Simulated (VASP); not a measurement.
# CrMo$_{7}$S$_{16}$: single-point calculation (part 1 of 5)

- system: CrMo$_{7}$S$_{16}$ (defect cell, 24 atoms in the cell)
- method: Kohn-Sham DFT of a periodic cell, PBEsol, DFT+U, VASP PAW PBE potentials, recommended, spin-polarised (VASP 6.6.1)

The structure derives from an entry of the Crystallography Open Database.

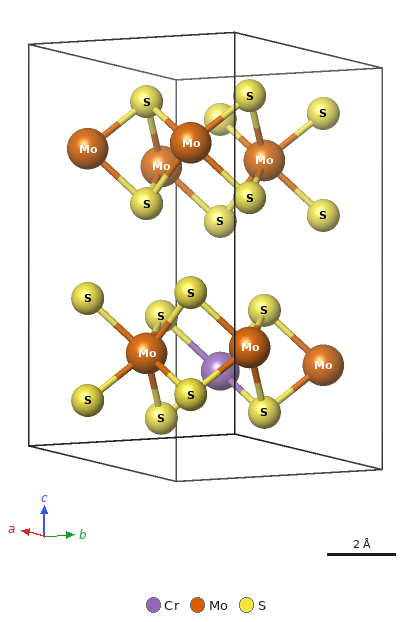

The structure (ball-and-stick view of the cell of the calculation, seen at an oblique angle). An atom can appear more than once, as a periodic image.

### INCAR
```
SYSTEM = CrMo7S16
PREC = Accurate
ENCUT = 350
EDIFF = 1E-5
ISMEAR = 0
SIGMA = 0.03
LREAL = Auto
LASPH = .TRUE.
NELM = 120
ALGO = Normal
ISIF = 2
LWAVE = .FALSE.
LCHARG = .FALSE.
ISPIN = 2
MAGMOM = 1 0 0 0 0 0 0 0 0 0 0 0 0 0 0 0 0 0 0 0 0 0 0 0
LORBIT = 11
LMAXMIX = 4
LDAU = .TRUE.
LDAUTYPE = 2
LDAUL = 2 -1 -1
LDAUU = 3 0 0
LDAUJ = 0 0 0
LDAUPRINT = 1
GGA = PS
NBANDS = 125
NELECT = 205.0
KPAR = 4
```

### KPOINTS
```
Automatic mesh
0
G
  3 3 2
  0 0 0
```

### POSCAR
```
CrMo7S16
1.0
    6.3379960990      0.0000000000      0.0000000000
   -3.1689980495      5.4888656308      0.0000000000
    0.0000000000      0.0000000000     12.3240000000
Cr Mo S
1 7 16
Direct
    0.1666666667      0.3333333333      0.2500000000
    0.1666666667      0.8333333333      0.2500000000
    0.6666666667      0.3333333333      0.2500000000
    0.6666666667      0.8333333333      0.2500000000
    0.3333333333      0.1666666667      0.7500000000
    0.3333333333      0.6666666667      0.7500000000
    0.8333333333      0.1666666667      0.7500000000
    0.8333333333      0.6666666667      0.7500000000
    0.1666666667      0.3333333333      0.6230000000
    0.1666666667      0.8333333333      0.6230000000
    0.6666666667      0.3333333333      0.6230000000
    0.6666666667      0.8333333333      0.6230000000
    0.3333333333      0.1666666667      0.1230000000
    0.3333333333      0.6666666667      0.1230000000
    0.8333333333      0.1666666667      0.1230000000
    0.8333333333      0.6666666667      0.1230000000
    0.1666666667      0.3333333333      0.8770000000
    0.1666666667      0.8333333333      0.8770000000
    0.6666666667      0.3333333333      0.8770000000
    0.6666666667      0.8333333333      0.8770000000
    0.3333333333      0.1666666667      0.3770000000
    0.3333333333      0.6666666667      0.3770000000
    0.8333333333      0.1666666667      0.3770000000
    0.8333333333      0.6666666667      0.3770000000
```

Machine: 4 threads of Intel Xeon (Granite Rapids), 64 GiB of memory available, shared host.

Run as:
```bash
cat potpaw_PBE.64/Cr_pv/POTCAR potpaw_PBE.64/Mo_sv/POTCAR potpaw_PBE.64/S/POTCAR > POTCAR
mpirun -np 4 vasp_std > vasp.out
```

### OSZICAR
```
N       E                     dE             d eps       ncg     rms          rms(c)
DAV:   1     0.157753312073E+04    0.15775E+04   -0.92616E+04  3424   0.116E+03
DAV:   2    -0.799660706910E+02   -0.16575E+04   -0.15978E+04  3601   0.351E+02
DAV:   3    -0.199966656213E+03   -0.12000E+03   -0.11795E+03  3696   0.865E+01
DAV:   4    -0.203805031122E+03   -0.38384E+01   -0.38002E+01  3768   0.153E+01
DAV:   5    -0.203930972521E+03   -0.12594E+00   -0.12555E+00  3960   0.276E+00    0.693E+01
DAV:   6    -0.221868723713E+03   -0.17938E+02   -0.18821E+02  3940   0.443E+01    0.787E+01
DAV:   7    -0.195968131197E+03    0.25901E+02   -0.23313E+02  3813   0.512E+01    0.301E+01
DAV:   8    -0.190640233965E+03    0.53279E+01   -0.37684E+01  3866   0.189E+01    0.220E+01
DAV:   9    -0.190523595057E+03    0.11664E+00   -0.24159E+01  4006   0.210E+01    0.178E+01
DAV:  10    -0.187948810308E+03    0.25748E+01   -0.30945E+00  3818   0.797E+00    0.101E+01
DAV:  11    -0.187941029474E+03    0.77808E-02   -0.40752E-01  3790   0.141E+00    0.893E+00
DAV:  12    -0.187906206093E+03    0.34823E-01   -0.11774E-01  3702   0.961E-01    0.696E+00
DAV:  13    -0.187865595884E+03    0.40610E-01   -0.36276E-01  3635   0.113E+00    0.418E+00
DAV:  14    -0.187881299643E+03   -0.15704E-01   -0.96863E-02  3571   0.750E-01    0.356E+00
DAV:  15    -0.187869845396E+03    0.11454E-01   -0.18223E-02  3912   0.350E-01    0.277E+00
DAV:  16    -0.187870123638E+03   -0.27824E-03   -0.52137E-04  3720   0.589E-02    0.277E+00
DAV:  17    -0.187868577986E+03    0.15457E-02   -0.19682E-03  3832   0.100E-01    0.269E+00
DAV:  18    -0.187861114632E+03    0.74634E-02   -0.16180E-02  3896   0.256E-01    0.227E+00
DAV:  19    -0.187859626322E+03    0.14883E-02   -0.55187E-03  3776   0.155E-01    0.192E+00
DAV:  20    -0.187858669325E+03    0.95700E-03   -0.34479E-03  3867   0.148E-01    0.123E+00
DAV:  21    -0.187857736058E+03    0.93327E-03   -0.13398E-03  3960   0.137E-01    0.670E-01
DAV:  22    -0.187857458642E+03    0.27742E-03   -0.55633E-04  3947   0.800E-02    0.368E-01
DAV:  23    -0.187857416748E+03    0.41895E-04   -0.29111E-04  3587   0.476E-02    0.187E-01
DAV:  24    -0.187857412289E+03    0.44584E-05   -0.24696E-04  3443   0.328E-02    0.646E-02
DAV:  25    -0.187857416901E+03   -0.46116E-05   -0.72969E-05  2844   0.173E-02
   1 F= -.18785742E+03 E0= -.18785626E+03  d E =-.230979E-02  mag=     0.0028
```

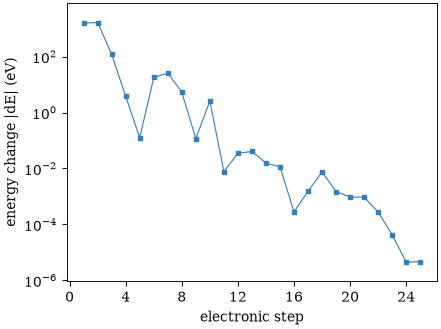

Convergence of the self-consistent field: energy change |dE| against the electronic step. It takes 25 electronic steps. The density is held fixed in the first few steps, and dE rises again when its update begins.

### Parts of OUTCAR
```
SYSTEM = CrMo7S16
   PREC = Accurate
   ENCUT = 350
   EDIFF = 1E-5
   ISMEAR = 0
   LREAL = Auto
   LASPH = .TRUE.
   NELM = 120
   ISIF = 2
   ISPIN = 2
   LORBIT = 11
   GGA = PS
   NELECT = 205.0

 ion  position               nearest neighbor table
   1  0.167  0.333  0.250-  13 2.41  21 2.41  14 2.41  22 2.41  15 2.41  23 2.41   2 3.17   4 3.17
                             2 3.17   4 3.17   3 3.17   3 3.17
   2  0.167  0.833  0.250-  14 2.41  22 2.41  21 2.41  13 2.41  16 2.41  24 2.41   1 3.17   3 3.17
                             1 3.17   3 3.17   4 3.17   4 3.17
   3  0.667  0.333  0.250-  15 2.41  23 2.41  16 2.41  24 2.41  13 2.41  21 2.41   2 3.17   4 3.17
                             4 3.17   2 3.17   1 3.17   1 3.17
   4  0.667  0.833  0.250-  16 2.41  24 2.41  23 2.41  15 2.41  14 2.41  22 2.41   1 3.17   3 3.17
                             3 3.17   1 3.17   2 3.17   2 3.17
   5  0.333  0.167  0.750-   9 2.41  17 2.41  10 2.41  18 2.41  11 2.41  19 2.41   6 3.17   8 3.17
                             6 3.17   8 3.17   7 3.17   7 3.17
   6  0.333  0.667  0.750-  10 2.41  18 2.41  17 2.41   9 2.41  12 2.41  20 2.41   5 3.17   7 3.17
                             5 3.17   7 3.17   8 3.17   8 3.17
   7  0.833  0.167  0.750-  11 2.41  19 2.41  12 2.41  20 2.41   9 2.41  17 2.41   6 3.17   8 3.17
                             8 3.17   6 3.17   5 3.17   5 3.17
   8  0.833  0.667  0.750-  12 2.41  20 2.41  19 2.41  11 2.41  10 2.41  18 2.41   5 3.17   7 3.17
                             7 3.17   5 3.17   6 3.17   6 3.17
   9  0.167  0.333  0.623-   5 2.41   6 2.41   7 2.41
  10  0.167  0.833  0.623-   6 2.41   5 2.41   8 2.41
  11  0.667  0.333  0.623-   7 2.41   8 2.41   5 2.41
  12  0.667  0.833  0.623-   8 2.41   7 2.41   6 2.41
  13  0.333  0.167  0.123-   1 2.41   2 2.41   3 2.41
  14  0.333  0.667  0.123-   2 2.41   1 2.41   4 2.41
  15  0.833  0.167  0.123-   3 2.41   4 2.41   1 2.41
  16  0.833  0.667  0.123-   4 2.41   3 2.41   2 2.41
  17  0.167  0.333  0.877-   5 2.41   6 2.41   7 2.41
  18  0.167  0.833  0.877-   6 2.41   5 2.41   8 2.41
  19  0.667  0.333  0.877-   7 2.41   8 2.41   5 2.41
  20  0.667  0.833  0.877-   8 2.41   7 2.41   6 2.41
  21  0.333  0.167  0.377-   1 2.41   2 2.41   3 2.41
  22  0.333  0.667  0.377-   2 2.41   1 2.41   4 2.41
  23  0.833  0.167  0.377-   3 2.41   4 2.41   1 2.41
  24  0.833  0.667  0.377-   4 2.41   3 2.41   2 2.41

  LATTYP: Found a hexagonal cell.
 ALAT       =     6.3379960990
 C/A-ratio  =     1.9444631722

  Lattice vectors:

 A1 = (   6.3379960990,   0.0000000000,   0.0000000000)
 A2 = (  -3.1689980495,   5.4888656308,   0.0000000000)
 A3 = (   0.0000000000,   0.0000000000,  12.3240000000)

Analysis of symmetry for initial positions (statically):
=====================================================================
 Subroutine PRICEL returns:
 Original cell was already a primitive cell.

 Routine SETGRP: Setting up the symmetry group for a
 hexagonal supercell.

 Subroutine GETGRP returns: Found 12 space group operations
 (whereof  2 operations were pure point group operations)
 out of a pool of 24 trial point group operations.

The static configuration has the point symmetry C_1h.
 The point group associated with its full space group is D_3h.

Analysis of symmetry for dynamics (positions and initial velocities):
=====================================================================
 Subroutine PRICEL returns:
 Original cell was already a primitive cell.

 Routine SETGRP: Setting up the symmetry group for a
 hexagonal supercell.

 Subroutine GETGRP returns: Found 12 space group operations
 (whereof  2 operations were pure point group operations)
 out of a pool of 24 trial point group operations.

The dynamic configuration has the point symmetry C_1h.
 The point group associated with its full space group is D_3h.

Analysis of structural, dynamic, and magnetic symmetry:
=====================================================================
 Subroutine PRICEL returns:
 Original cell was already a primitive cell.

 Routine SETGRP: Setting up the symmetry group for a
 hexagonal supercell.

 Subroutine GETGRP returns: Found 12 space group operations
 (whereof  2 operations were pure point group operations)
 out of a pool of 24 trial point group operations.

The overall configuration has the point symmetry C_1h.
 The point group associated with its full space group is D_3h.

 Subroutine INISYM returns: Found 12 space group operations
 (whereof  2 operations are pure point group operations),
 and found     1 'primitive' translations

----------------------------------------------------------------------------------------

                                     Primitive cell

  volume of cell :     428.7324

  direct lattice vectors                    reciprocal lattice vectors
     6.337996099  0.000000000  0.000000000     0.157778576  0.091093503  0.000000000
    -3.168998049  5.488865631  0.000000000     0.000000000  0.182187007  0.000000000
     0.000000000  0.000000000 12.324000000     0.000000000  0.000000000  0.081142486

  length of vectors
     6.337996099  6.337996099 12.324000000     0.182187007  0.182187007  0.081142486

  position of ions in fractional coordinates (direct lattice)
     0.166666667  0.333333333  0.250000000
     0.166666667  0.833333333  0.250000000
     0.666666667  0.333333333  0.250000000
     0.666666667  0.833333333  0.250000000
     0.333333333  0.166666667  0.750000000
     0.333333333  0.666666667  0.750000000
     0.833333333  0.166666667  0.750000000
     0.833333333  0.666666667  0.750000000
     0.166666667  0.333333333  0.623000000
     0.166666667  0.833333333  0.623000000
     0.666666667  0.333333333  0.623000000
     0.666666667  0.833333333  0.623000000
     0.333333333  0.166666667  0.123000000
     0.333333333  0.666666667  0.123000000
     0.833333333  0.166666667  0.123000000
     0.833333333  0.666666667  0.123000000
     0.166666667  0.333333333  0.877000000
     0.166666667  0.833333333  0.877000000
     0.666666667  0.333333333  0.877000000
     0.666666667  0.833333333  0.877000000
     0.333333333  0.166666667  0.377000000
     0.333333333  0.666666667  0.377000000
     0.833333333  0.166666667  0.377000000
     0.833333333  0.666666667  0.377000000

  ion indices of the primitive-cell ions
   primitive index   ion index
                 1           1
                 2           2
                 3           3
                 4           4
                 5           5
                 6           6
                 7           7
                 8           8
                 9           9
                10          10
                11          11
                12          12
                13          13
                14          14
                15          15
                16          16
                17          17
                18          18
                19          19
                20          20
                21          21
                22          22
                23          23
                24          24

----------------------------------------------------------------------------------------

 KPOINTS: Automatic mesh

Automatic generation of k-mesh.
 Grid dimensions read from file:
 generate k-points for:    3    3    2

 Generating k-lattice:

  Cartesian coordinates                     Fractional coordinates (reciprocal lattice)
     0.052592859  0.030364501  0.000000000     0.333333333  0.000000000  0.000000000
     0.000000000  0.060729002  0.000000000     0.000000000  0.333333333  0.000000000
     0.000000000  0.000000000  0.040571243     0.000000000  0.000000000  0.500000000

  Length of vectors
     0.060729002  0.060729002  0.040571243

  Shift w.r.t. Gamma in fractional coordinates (k-lattice)
     0.000000000  0.000000000  0.000000000

 Subroutine IBZKPT returns following result:
 ===========================================

 Found      6 irreducible k-points:

 Following reciprocal coordinates:
            Coordinates               Weight
  0.000000  0.000000  0.000000      1.000000
  0.333333  0.000000  0.000000      6.000000
  0.333333  0.333333  0.000000      2.000000
  0.000000  0.000000  0.500000      1.000000
  0.333333  0.000000  0.500000      6.000000
  0.333333  0.333333  0.500000      2.000000
   k-points           NKPTS =      6   k-points in BZ     NKDIM =      6   number of bands    NBANDS=    125
   number of dos      NEDOS =    301   number of ions     NIONS =     24
   total plane-waves  NPLWV = 128000
   dimension x,y,z NGX =    40 NGY =   40 NGZ =   80
   dimension x,y,z NGXF=    80 NGYF=   80 NGZF=  160
   ions per type =               1   7  16
   NGX,Y,Z   is equivalent  to a cutoff of  10.49, 10.49, 10.79 a.u.
   NGXF,Y,Z  is equivalent  to a cutoff of  20.98, 20.98, 21.58 a.u.
 SYSTEM =  CrMo7S16
   PREC   = accura    normal or accurate (medium, high low for compatibility)
   ISTART =      0    job   : 0-new  1-cont  2-samecut
   ICHARG =      2    charge: 1-file 2-atom 10-const
   ISPIN  =      2    spin polarized calculation?
   LNONCOLLINEAR =      F non collinear calculations
   LSORBIT =      F    spin-orbit coupling
   LASPH  =      T    aspherical Exc in radial PAW
   ENCUT  =  350.0 eV  25.72 Ry    5.07 a.u.   9.67  9.67 18.80*2*pi/ulx,y,z
   NELM   =    120;   NELMIN=  2; NELMDL= -5     # of ELM steps
   EDIFF  = 0.1E-04   stopping-criterion for ELM
   LREAL  =      T    real-space projection
   EDIFFG = 0.1E-03   stopping-criterion for IOM
   NSW    =      0    number of steps for IOM
   IBRION =     -1    ionic relax: 0-MD 1-quasi-New 2-CG
   NFREE  =      0    steps in history (QN), initial steepest desc. (CG)
   ISIF   =      2    stress and relaxation
   ISYM   =      2    0-nonsym 1-usesym 2-fastsym
   POTIM  = 0.5000    time-step for ionic-motion
   TEBEG  =    0.0;   TEEND  =   0.0 temperature during run
   PSTRESS=    0.0 pullay stress
   NELECT =     205.0000    total number of electrons
   NUPDOWN=      -1.0000    fix difference up-down
   EMIN   =  10.00;   EMAX   =-10.00  energy-range for DOS
   EFERMI =   0.00;   METHOD = LEGACY
   ISMEAR =     0;   SIGMA  =   0.03  broadening in eV -4-tet -1-fermi 0-gaus
   EFERMI_NEDOS =   21; number of points for ismear=-14 and -15
   IALGO  =     38    algorithm
   IMIX   =      4    mixing-type and parameters
     AMIX     =   0.40;   BMIX     =  1.00
     AMIX_MAG =   1.60;   BMIX_MAG =  1.00
  volume/ion in A,a.u.               =      17.86       120.55
  Fermi-wavevector in a.u.,A,eV,Ry     =   1.280159  2.419150 22.297336  1.638808
  Thomas-Fermi vector in A             =   2.412603
   LORBIT       =     11    0 simple, 1 ext, 2 COOP (PROOUT), +10 PAW based schemes
 LDA+U is selected, type is set to LDAUTYPE =  2
   angular momentum for each species LDAUL =     2   -1   -1
   U (eV)           for each species LDAUU =   3.0  0.0  0.0
   J (eV)           for each species LDAUJ =   0.0  0.0  0.0
   GGA     = PS    functional components
   LHFCALC =     F    Hartree Fock is set to
   AEXX    =    0.0000 exact exchange contribution
   IVDW    =     0    specifies the selected vdW correction
   LEPSILON=     F    determine dielectric tensor
   LRPA    =     F    only Hartree local field effects (RPA)
 spin polarized calculation
 Gauss-broadening in eV      SIGMA  =   0.03
  energy-cutoff  :      350.00
  volume of cell :      428.73
 maximum number of plane-waves:      6458
 NGX is ok and might be reduce to    40
   NGX = 19   NGY = 19   NGZ = 37

atom =   1  type =  1  l = 2

 onsite density matrix

spin component  1

  0.4150 -0.0000  0.0000 -0.0000  0.0000
 -0.0000  0.3742 -0.0000  0.0000 -0.0000
  0.0000 -0.0000  0.4880  0.0000 -0.0000
 -0.0000  0.0000  0.0000  0.3742 -0.0000
  0.0000 -0.0000 -0.0000 -0.0000  0.4150

spin component  2

  0.4109  0.0000  0.0000  0.0000  0.0000
  0.0000  0.3735  0.0000  0.0000  0.0000
  0.0000  0.0000  0.4933 -0.0000 -0.0000
  0.0000  0.0000 -0.0000  0.3735  0.0000
  0.0000  0.0000 -0.0000  0.0000  0.4109

 occupancies and eigenvectors

  o =  0.3735  v =  0.0000  0.0000  0.0000  0.0000  0.0000  0.0000 -1.0000 -0.0000  0.0000  0.0000      0.0000  0.0000  0.0000  0.0000  0.0000  0.0000  0.0000  0.0000  0.0000  0.0000
  o =  0.3735  v =  0.0000  0.0000  0.0000  0.0000  0.0000  0.0000 -0.0000  0.0000 -1.0000  0.0000      0.0000  0.0000  0.0000  0.0000  0.0000  0.0000  0.0000  0.0000  0.0000  0.0000
  o =  0.3742  v =  0.0000  1.0000  0.0000  0.0000  0.0000  0.0000  0.0000  0.0000  0.0000  0.0000      0.0000  0.0000  0.0000  0.0000  0.0000  0.0000  0.0000  0.0000  0.0000  0.0000
  o =  0.3742  v =  0.0000  0.0000  0.0000 -1.0000  0.0000  0.0000  0.0000  0.0000  0.0000  0.0000      0.0000  0.0000  0.0000  0.0000  0.0000  0.0000  0.0000  0.0000  0.0000  0.0000
  o =  0.4109  v =  0.0000  0.0000  0.0000  0.0000  0.0000  0.0000 -0.0000 -0.0000 -0.0000 -1.0000      0.0000  0.0000  0.0000  0.0000  0.0000  0.0000  0.0000  0.0000  0.0000  0.0000
  o =  0.4109  v =  0.0000  0.0000  0.0000  0.0000  0.0000  1.0000  0.0000  0.0000  0.0000  0.0000      0.0000  0.0000  0.0000  0.0000  0.0000  0.0000  0.0000  0.0000  0.0000  0.0000
  o =  0.4150  v =  1.0000  0.0000  0.0000  0.0000  0.0000  0.0000  0.0000  0.0000  0.0000  0.0000      0.0000  0.0000  0.0000  0.0000  0.0000  0.0000  0.0000  0.0000  0.0000  0.0000
  o =  0.4150  v =  0.0000  0.0000 -0.0000  0.0000 -1.0000  0.0000  0.0000  0.0000  0.0000  0.0000      0.0000  0.0000  0.0000  0.0000  0.0000  0.0000  0.0000  0.0000  0.0000  0.0000
  o =  0.4880  v =  0.0000  0.0000 -1.0000 -0.0000  0.0000  0.0000  0.0000  0.0000  0.0000  0.0000      0.0000  0.0000  0.0000  0.0000  0.0000  0.0000  0.0000  0.0000  0.0000  0.0000
  o =  0.4933  v =  0.0000  0.0000  0.0000  0.0000  0.0000  0.0000 -0.0000  1.0000 -0.0000 -0.0000      0.0000  0.0000  0.0000  0.0000  0.0000  0.0000  0.0000  0.0000  0.0000  0.0000
```

Timing: the PBEsol+U single point behind this (24 atoms in its input) took 6.3 min (wall time) on 4 MPI ranks of Intel Xeon 6975P-C (Granite Rapids). The machine was shared with other jobs, which can slow a run.
